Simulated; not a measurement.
# Counting the atoms in a cell of KSbF₆

KSbF₆ (space group P4₂/mcm, No. 132), a = 5.263 Å and c = 9.881 Å. Cell and atoms were relaxed with PBEsol.

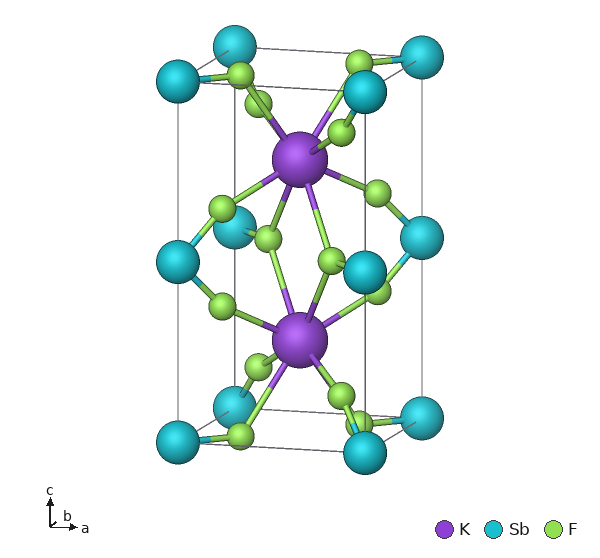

An atom on a face belongs half to this cell, one on an edge a quarter and one at a corner an eighth, since the neighbouring cells share it. That gives:

| element | place | drawn | share of each | atoms |
| --- | --- | --- | --- | --- |
| K | inside | 2 | 1 | 2 |
| Sb | at a corner | 8 | 1/8 | 1 |
| Sb | on an edge | 4 | 1/4 | 1 |
| F | on a face | 4 | 1/2 | 2 |
| F | inside | 10 | 1 | 10 |

So the cell holds 2 K, 2 Sb and 12 F, which is two formula units of KSbF₆.

Its volume is 273.71 Å³ and the atoms in it weigh 549.70 u, so the density is 549.70 × 1.6605 / 273.71 = 3.33 g/cm³.

Whether KSbF₆ takes this structure at room conditions isn't tested here.

Run time: 2.3 min on 1 thread of Arm Neoverse V2, shared host (cell relaxation, PBEsol, KSbF6, 16 atoms, k-mesh 5×5×3, cutoff 420 eV).
